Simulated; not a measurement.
Run report: CHN, single-point calculation

CHN, computed with RKS wB97M-V/def2-SVP.

The geometry is one partner of a complex, in the basis of both. The input adds 5 ghost centres (basis functions without nuclei or electrons, not drawn) at the places of a partner molecule, so the energy is that in the basis of the pair. The geometry comes from this level: PBE0-D4/def2-TZVP.

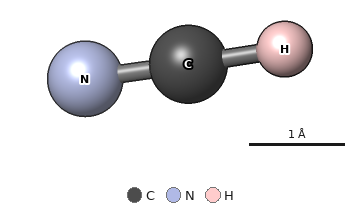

Figure 1. The input geometry (ball-and-stick view, seen at a tilt). Bond lengths as drawn: C–H 1.07 Å and C–N 1.15 Å.

Input file
```yaml
crystal:
  periodic: [false, false, false]
  atoms:
    - {symbol: C, position_ang: [0.353111, 0.293991, -2.175851]}
    - {symbol: N, position_ang: [1.312232, 0.807049, -1.815266]}
    - {symbol: H, position_ang: [-0.545886, -0.187788, -2.494842]}
basis:
  gaussian:
    orbitals: def2-SVP
    ghost_atoms:
      - {symbol: C, position_ang: [-0.109968, -0.122027, 1.375382]}
      - {symbol: Cl, position_ang: [-1.447053, -0.833372, 0.444114]}
      - {symbol: H, position_ang: [-0.517995, 0.656683, 2.014760]}
      - {symbol: H, position_ang: [0.612792, 0.293835, 0.677363]}
      - {symbol: H, position_ang: [0.342665, -0.908270, 1.974237]}
hamiltonian: {xc: {name: wB97M-V}}
```

Hardware: 4 threads of Arm Neoverse V1, 23 GiB of memory available, shared host.

Launched with:
```bash
dft run in.yaml --threads 4 --pin off --events-out ev --progress --plain --max-ram 9574MiB
```

Output
```
Functional definition: wB97M-V
  name "wB97M-V"
  cite "Mardirossian & Head-Gordon, J. Chem. Phys. 144, 214110 (2016) doi:10.1063/1.4952647"
  cite "Becke, J. Chem. Phys. 107, 8554 (1997) doi:10.1063/1.475007"
  cite "Vydrov & Van Voorhis, J. Chem. Phys. 133, 244103 (2010) doi:10.1063/1.3521275"
  # Of w^i u^j: cxij and so on, Table III.
  parameter omega = 0.3/bohr
  parameter cx = 0.15
  parameter cx01 = 1.007
  parameter cx10 = 0.259
  parameter css00 = 0.443
  parameter css04 = -1.437
  parameter css10 = -4.535
  parameter css20 = -3.390
  parameter css43 = 4.278
  parameter cos00 = 1.000
  parameter cos10 = 1.358
  parameter cos20 = 2.924
  parameter cos21 = -8.812
  parameter cos60 = -1.390
  parameter cos61 = 9.142
  parameter b = 6.0
  parameter c = 0.01
  gx(w, u) = 1 - cx + cx01*u + cx10*w
  gss(w, u) = css00 + css04*u^4 + css10*w + css20*w^2 + css43*w^4*u^3
  gos(w, u) = cos00 + cos10*w + (cos20 + cos21*u)*w^2 + (cos60 + cos61*u)*w^6
  exchange = spin_sum(e_x_unif_sr(omega)*gx(b97_w, b97_u_x)) + cx*exact_x_sr(omega) + exact_x_lr(omega)
  correlation = spin_sum(e_c_pw_mod_same_spin*gss(b97_w, b97_u_same))
      + integral(e_c_pw_mod_opposite_spin*gos(b97_w_opposite, b97_u_opposite)) + vv10(b, c)
765 factors; their error is unknown
192 factors; integrals over basis functions are off by at most 4.0e-5 eV
mean field evaluation 1: about -2537.0915 eV, gradient 3.1e1 eV
mean field evaluation 2: about -2535.7346 eV, gradient 4.2e1 eV
mean field evaluation 4: about -2539.3576 eV, gradient 9.6e-1 eV
mean field evaluation 8: about -2539.3557 eV, gradient 9.0e-2 eV
mean field -2539.35574262 eV, -93.3196023041 hartree, gradient 2.3e-5 eV, S^2 0.000000; 0 other end points of the search recorded, 0 dependent functions left out
reference -2539.35576961 eV, -93.3196032960 hartree; 7, 7 occupied and 73, 73 virtual orbitals, 765 factors
Total energy: -2539.35576961 eV, -93.3196032960 hartree
```

Results in brief

```json
{"quantity": "outcome", "value": "converged"}
{"quantity": "total energy", "value": "−2539.3558 eV"}
{"quantity": "SCF solution under orbital rotations", "value": "stable"}
{"quantity": "wall time", "value": "1.6 s (CPU time 5.5 s)"}
{"quantity": "peak memory", "value": "0.45 GiB"}
```
